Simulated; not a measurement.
# AlBrH₆Si₂: a spread of methods and bases

How do the results and run time of AlBrH₆Si₂ respond when the settings are drawn wide?

Method: the settings change from run to run; program: unnamed code, Gaussian basis.

## 1. The geometry

The geometry comes from an earlier relaxation with PBE0-D4 in a triple-zeta def2 set; it is a stationary point, not always the lowest conformer.

10 atoms, charge 0, spin multiplicity 1.

Atoms are counted from 1 here; the program's logs count them from 0.

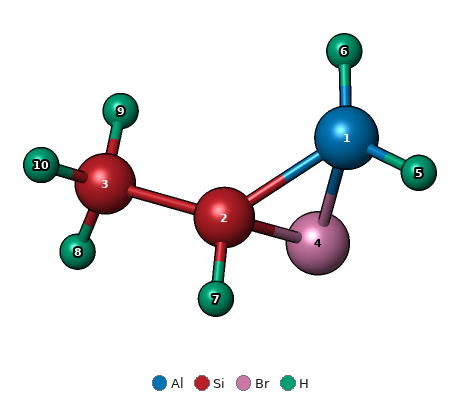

The geometry (aluminium blue, silicon red, bromine pink, hydrogen teal); atoms are numbered from 1 in the order of the file.

Geometry (Å):

```xyz
10

Al   -1.70462    1.50085    0.40048
Si    0.11040    0.36357   -0.71159
Si    1.65653   -1.09980    0.25432
Br   -1.91825   -0.88732   -0.67299
H    -2.60090    2.47302   -0.46623
H    -1.81193    1.30290    1.96555
H     0.37759    0.49621   -2.17221
H     1.77673   -2.35271   -0.53670
H     1.21404   -1.42056    1.63520
H     2.98351   -0.42736    0.30708
```

## 2. B97/def2-mTZVP

File in.yaml:

```yaml
crystal:
  periodic: [false, false, false]
  atoms:
    - {symbol: Al, position_ang: [-1.704616, 1.500846, 0.400479]}
    - {symbol: Si, position_ang: [0.110403, 0.363573, -0.711589]}
    - {symbol: Si, position_ang: [1.656532, -1.099797, 0.254317]}
    - {symbol: Br, position_ang: [-1.918254, -0.887318, -0.672994]}
    - {symbol: H, position_ang: [-2.600900, 2.473019, -0.466234]}
    - {symbol: H, position_ang: [-1.811934, 1.302899, 1.965548]}
    - {symbol: H, position_ang: [0.377585, 0.496210, -2.172214]}
    - {symbol: H, position_ang: [1.776732, -2.352715, -0.536698]}
    - {symbol: H, position_ang: [1.214040, -1.420559, 1.635201]}
    - {symbol: H, position_ang: [2.983511, -0.427358, 0.307084]}
basis:
  gaussian: {orbitals: def2-mTZVP}
hamiltonian: {xc: {name: B97}}
```

Run with:

```bash
> dft run in.yaml --threads 4 --pin off --events-out ev --progress --plain --max-ram 10444MiB
```

Standard output:

```text
Functional definition: B97
  name "B97"
  cite "Becke, J. Chem. Phys. 107, 8554 (1997) doi:10.1063/1.475007"
  parameter cx = 0.1943
  parameter cx0 = 0.8094
  parameter cx1 = 0.5073
  parameter cx2 = 0.7481
  parameter css0 = 0.1737
  parameter css1 = 2.3487
  parameter css2 = -2.4868
  parameter cos0 = 0.9454
  parameter cos1 = 0.7471
  parameter cos2 = -4.5961
  exchange = spin_sum(e_x_unif_s*poly(b97_u_x, cx0, cx1, cx2)) + cx*exact_x
  correlation = spin_sum(e_c_pw_same_spin*poly(b97_u_same, css0, css1, css2))
      + integral(e_c_pw_opposite_spin*poly(b97_u_opposite, cos0, cos1, cos2))
1095 factors; integrals over basis functions are off by at most 7.4e-4 eV
mean field evaluation 1: about -92489.7856 eV, gradient 1.5e1 eV
mean field evaluation 2: about -92490.3874 eV, gradient 7.8e0 eV
mean field evaluation 4: about -92490.5705 eV, gradient 7.0e-1 eV
mean field evaluation 8: about -92490.6332 eV, gradient 4.0e-2 eV
mean field evaluation 16: about -92490.6332 eV, gradient 2.4e-5 eV
mean field -92490.63316139 eV, -3398.9680762784 hartree, gradient 2.4e-5 eV, S^2 0.000000; 0 other end points of the search recorded, 0 dependent functions left out
reference -92490.63319518 eV, -3398.9680775201 hartree; 41, 41 occupied and 79, 79 virtual orbitals, 1095 factors
Total energy: -92490.63319518 eV, -3398.9680775201 hartree
```

It took 3.1 s on 4 threads of Intel Xeon Platinum 8488C, shared host; peak memory 0.35 GiB.

## 3. r2SCANh/pcseg-2

This run has D3(BJ) dispersion, high accuracy.

Changes to in.yaml since step 2:

```diff
@@ -14,3 +14,4 @@
 basis:
-  gaussian: {orbitals: def2-mTZVP}
-hamiltonian: {xc: {name: B97}}
+  gaussian: {orbitals: pcseg-2}
+hamiltonian: {xc: {name: r2SCANh}, dispersion: d3bj}
+accuracy: high
```

Same command.

Standard output, shortened:

```text
Warning: the engine holds no damping parameters fitted to this dispersion correction and functional, so the run takes those fitted to r2scanh beside the three-body term, which d3bj leaves out (hamiltonian.dispersion, under Limitations)
Functional definition: r2SCANh
  name "r2SCANh"
  cite "Bursch, Neugebauer, Ehlert & Grimme, J. Chem. Phys. 156, 134105 (2022) doi:10.1063/5.0086040"
  cite "Furness, Kaplan, Ning, Perdew & Sun, J. Phys. Chem. Lett. 11, 8208 (2020) doi:10.1021/acs.jpclett.0c02405"
  cite "Furness, Kaplan, Ning, Perdew & Sun, J. Phys. Chem. Lett. 11, 9248 (2020) doi:10.1021/acs.jpclett.0c03077"
  parent r2scan
[...]
4046 factors; integrals over basis functions are off by at most 2.0e-8 eV
[...]
mean field -92496.22738972 eV, -3399.1736603774 hartree, gradient 6.4e-8 eV, S^2 0.000000; 0 other end points of the search recorded, 0 dependent functions left out
reference -92496.22739085 eV, -3399.1736604191 hartree; 41, 41 occupied and 188, 188 virtual orbitals, 4046 factors
Total energy: -92496.31899152 eV, -3399.1770266814 hartree
```

It took 14 s on 4 threads of Intel Xeon Platinum 8488C, shared host; peak memory 1.6 GiB.

## 4. B3LYP/def2-TZVP

This run has D3(BJ) with three-body dispersion.

Changes to in.yaml since step 3:

```diff
@@ -14,4 +14,4 @@
 basis:
-  gaussian: {orbitals: pcseg-2}
-hamiltonian: {xc: {name: r2SCANh}, dispersion: d3bj}
-accuracy: high
+  gaussian: {orbitals: def2-TZVP}
+hamiltonian: {xc: {name: B3LYP}, dispersion: d3bjatm}
+output: {forces: true}
```

Launched as before.

Standard output, shortened:

```text
Functional definition: B3LYP
  name "B3LYP"
  cite "Stephens, Devlin, Chabalowski & Frisch, J. Phys. Chem. 98, 11623 (1994) doi:10.1021/j100096a001"
  cite "Becke, Phys. Rev. A 38, 3098 (1988) doi:10.1103/PhysRevA.38.3098"
  cite "Lee, Yang & Parr, Phys. Rev. B 37, 785 (1988) doi:10.1103/PhysRevB.37.785"
  cite "Vosko, Wilk & Nusair, Can. J. Phys. 58, 1200 (1980) doi:10.1139/p80-159"
[...]
1458 factors; their error is unknown
[...]
mean field -92500.32890715 eV, -3399.3243883629 hartree, gradient 2.0e-5 eV, S^2 0.000000; 0 other end points of the search recorded, 0 dependent functions left out
[...]
reference -92500.32923629 eV, -3399.3244004587 hartree; 41, 41 occupied and 154, 154 virtual orbitals, 1458 factors
Total energy: -92500.87668465 eV, -3399.3445188147 hartree
Atom 0 at    -1.704616     1.500846     0.400479 Å, force    -0.054725     0.151235     0.082606 eV/Å
Atom 1 at     0.110403     0.363573    -0.711589 Å, force     0.173496     0.152536    -0.101930 eV/Å
Atom 2 at     1.656532    -1.099797     0.254317 Å, force     0.089836    -0.072193     0.043740 eV/Å
Atom 3 at    -1.918254    -0.887318    -0.672994 Å, force    -0.215382    -0.238853    -0.046047 eV/Å
Atom 4 at    -2.600900     2.473019    -0.466234 Å, force     0.048370    -0.049436     0.062578 eV/Å
Atom 5 at    -1.811934     1.302899     1.965548 Å, force     0.002295     0.022451    -0.090481 eV/Å
Atom 6 at     0.377585     0.496210    -2.172214 Å, force    -0.003093    -0.003551     0.075891 eV/Å
Atom 7 at     1.776732    -2.352715    -0.536698 Å, force    -0.003682     0.064431     0.049727 eV/Å
Atom 8 at     1.214040    -1.420559     1.635201 Å, force     0.026883     0.015310    -0.077686 eV/Å
Atom 9 at     2.983511    -0.427358     0.307084 Å, force    -0.063998    -0.041931     0.001603 eV/Å
Dipole moment:     0.308956     0.006182    -0.058301 e Å
```

Wall time 2.5 s (4 threads of Intel Xeon Platinum 8488C, shared host); peak memory 0.64 GiB.

Largest force 0.325 eV/Å, dipole 1.51 D.

## 5. B3LYP/def2-SVP

This run has atoms shaken by 0.08 Å, finite nuclei, a point charge of -1.00 e beside it, D4 dispersion, high accuracy.

File in.yaml:

```yaml
crystal:
  periodic: [false, false, false]
  atoms:
    - {symbol: Al, position_ang: [-1.790444, 1.507172, 0.303416]}
    - {symbol: Si, position_ang: [0.028206, 0.425300, -0.679278]}
    - {symbol: Si, position_ang: [1.648562, -1.130858, 0.456087]}
    - {symbol: Br, position_ang: [-1.883066, -0.844664, -0.621703]}
    - {symbol: H, position_ang: [-2.659393, 2.548959, -0.386786]}
    - {symbol: H, position_ang: [-1.783930, 1.329559, 2.019497]}
    - {symbol: H, position_ang: [0.252763, 0.483791, -2.330205]}
    - {symbol: H, position_ang: [1.804502, -2.262785, -0.291170]}
    - {symbol: H, position_ang: [1.154011, -1.548579, 1.633916]}
    - {symbol: H, position_ang: [2.985932, -0.500684, 0.305399]}
basis:
  gaussian: {orbitals: def2-SVP, nuclear_model: gaussian, point_charges: [{charge: -1.00, position_ang: [7.849, 0.198, 0.985]}]}
hamiltonian: {xc: {name: B3LYP}, dispersion: d4}
accuracy: high
```

Same command.

Standard output, shortened:

```text
Functional definition: B3LYP
  name "B3LYP"
  cite "Stephens, Devlin, Chabalowski & Frisch, J. Phys. Chem. 98, 11623 (1994) doi:10.1021/j100096a001"
  cite "Becke, Phys. Rev. A 38, 3098 (1988) doi:10.1103/PhysRevA.38.3098"
  cite "Lee, Yang & Parr, Phys. Rev. B 37, 785 (1988) doi:10.1103/PhysRevB.37.785"
  cite "Vosko, Wilk & Nusair, Can. J. Phys. 58, 1200 (1980) doi:10.1139/p80-159"
[...]
2360 factors; integrals over basis functions are off by at most 1.1e-8 eV
[...]
mean field -92482.41500011 eV, -3398.6660644217 hartree, gradient 4.2e-8 eV, S^2 0.000000; 0 other end points of the search recorded, 0 dependent functions left out
reference -92482.41505037 eV, -3398.6660662688 hartree; 41, 41 occupied and 75, 75 virtual orbitals, 2360 factors
Total energy: -92482.88821191 eV, -3398.6834546347 hartree
```

It took 2.6 s on 4 threads of Intel Xeon Platinum 8488C, shared host; peak memory 0.58 GiB.

## 6. rPW86-PBE/def2-TZVP

This run has a grid of angular degree 11, rVV10 dispersion, relativity set to scalar, high accuracy.

File in.yaml:

```yaml
crystal:
  periodic: [false, false, false]
  atoms:
    - {symbol: Al, position_ang: [-1.704616, 1.500846, 0.400479]}
    - {symbol: Si, position_ang: [0.110403, 0.363573, -0.711589]}
    - {symbol: Si, position_ang: [1.656532, -1.099797, 0.254317]}
    - {symbol: Br, position_ang: [-1.918254, -0.887318, -0.672994]}
    - {symbol: H, position_ang: [-2.600900, 2.473019, -0.466234]}
    - {symbol: H, position_ang: [-1.811934, 1.302899, 1.965548]}
    - {symbol: H, position_ang: [0.377585, 0.496210, -2.172214]}
    - {symbol: H, position_ang: [1.776732, -2.352715, -0.536698]}
    - {symbol: H, position_ang: [1.214040, -1.420559, 1.635201]}
    - {symbol: H, position_ang: [2.983511, -0.427358, 0.307084]}
basis:
  gaussian: {orbitals: def2-TZVP, final_grid: {core_spheres: 5, valence_spheres: 4, degree: 11}}
hamiltonian: {xc: {name: rPW86-PBE}, dispersion: rvv10, pseudopotentials: {relativity: scalar}}
accuracy: high
output: {forces: true}
```

Launched as before.

Standard output, shortened:

```text
Functional definition: rPW86-PBE+rVV10
  name "rPW86-PBE+rVV10"
  cite "Murray, Lee & Langreth, J. Chem. Theory Comput. 5, 2754 (2009) doi:10.1021/ct900365q"
  cite "Perdew, Burke & Ernzerhof, Phys. Rev. Lett. 77, 3865 (1996) doi:10.1103/PhysRevLett.77.3865"
  cite "Vydrov & Van Voorhis, J. Chem. Phys. 133, 244103 (2010) doi:10.1063/1.3521275"
  cite "Sabatini, Gorni & de Gironcoli, Phys. Rev. B 87, 041108(R) (2013) doi:10.1103/PhysRevB.87.041108"
  parent "pbe"
[...]
3445 factors; integrals over basis functions are off by at most 4.9e-9 eV
[...]
mean field -93249.65907498 eV, -3426.8617641163 hartree, gradient 1.5e-8 eV, S^2 0.000000; 0 other end points of the search recorded, 0 dependent functions left out
[...]
reference -93249.65909178 eV, -3426.8617647337 hartree; 41, 41 occupied and 154, 154 virtual orbitals, 3445 factors
Total energy: -93249.65909178 eV, -3426.8617647337 hartree
Relativity: scalar
Atom 0 at    -1.704616     1.500846     0.400479 Å, force    -0.000980     0.103833    -0.033253 eV/Å
Atom 1 at     0.110403     0.363573    -0.711589 Å, force     0.273560     0.180920     0.262695 eV/Å
Atom 2 at     1.656532    -1.099797     0.254317 Å, force    -0.005625     0.017179    -0.111433 eV/Å
Atom 3 at    -1.918254    -0.887318    -0.672994 Å, force    -0.337666    -0.284869    -0.053043 eV/Å
Atom 4 at    -2.600900     2.473019    -0.466234 Å, force    -0.009524     0.005906    -0.031972 eV/Å
Atom 5 at    -1.811934     1.302899     1.965548 Å, force    -0.021758     0.044875     0.047795 eV/Å
Atom 6 at     0.377585     0.496210    -2.172214 Å, force    -0.004152     0.018847    -0.121810 eV/Å
Atom 7 at     1.776732    -2.352715    -0.536698 Å, force     0.037534    -0.079396    -0.051689 eV/Å
Atom 8 at     1.214040    -1.420559     1.635201 Å, force     0.007873    -0.033274     0.070835 eV/Å
Atom 9 at     2.983511    -0.427358     0.307084 Å, force     0.060738     0.025980     0.021878 eV/Å
Dipole moment:     0.275533    -0.019073    -0.061695 e Å
```

Wall time 16 s (4 threads of Intel Xeon Platinum 8488C, shared host); peak memory 0.89 GiB.

Largest force 0.445 eV/Å, dipole 1.36 D.

(Part 1 of 2 ends here.)
